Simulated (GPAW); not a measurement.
# What local fields do to NaI

NaI, cubic, space group Fm3̄m (No. 225); a = 6.473 Å. The response was computed with PBE in GPAW, in the random-phase approximation with local fields, on a mesh of 9 × 9 × 9 k-points, with Lorentzian lines of 0.30 eV full width, widened afterwards by a Gaussian of 0.45 eV to dampen the ripples of the k-mesh.

An outer field makes the electrons answer unevenly within the cell, and that unevenness acts back on them. Leaving it out gives the dashed curve.

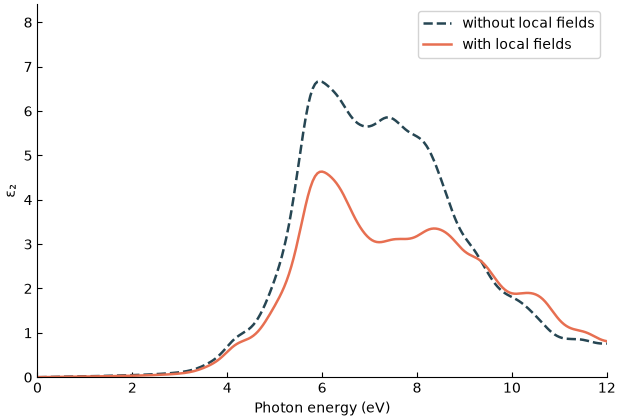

Local fields take the electrons' dielectric constant ε∞ from 3.71 to 3.04, a change of −17.9 %. Below 9.3 eV they shrink the area under ε₂ by 33 %; above it ε₂ grows, so strength moves to higher energies. The tallest peak of ε₂ stays near 6.0 eV while its height goes from 6.67 to 4.63.

Small bumps, above all near the onset, can be left over from the k-mesh. Excitons are missing, so measured absorption is stronger near its onset. Since PBE tends to underestimate gaps, a measured spectrum probably starts at higher energy, and what the run absorbs below the true gap is an error of the functional. Spin–orbit coupling, sizeable for I, isn't included.

Wall times in the study that this comes from, which may hold more runs than are used here (GPAW, PBE, NaI, 2 atoms, cutoff 500 eV), all on 1 thread of Arm Neoverse V1, shared host:

| run | k-mesh | local-field cutoff | wall time |
| --- | --- | --- | --- |
| SCF | 6×6×6 | – | 5.9 s |
| states at fixed density | 9×9×9 | – | 95 s |
| dielectric function | 9×9×9 | 50 eV | 11 s |

Each time is that of one step. Some steps read the files of earlier runs, which need not all be listed here.
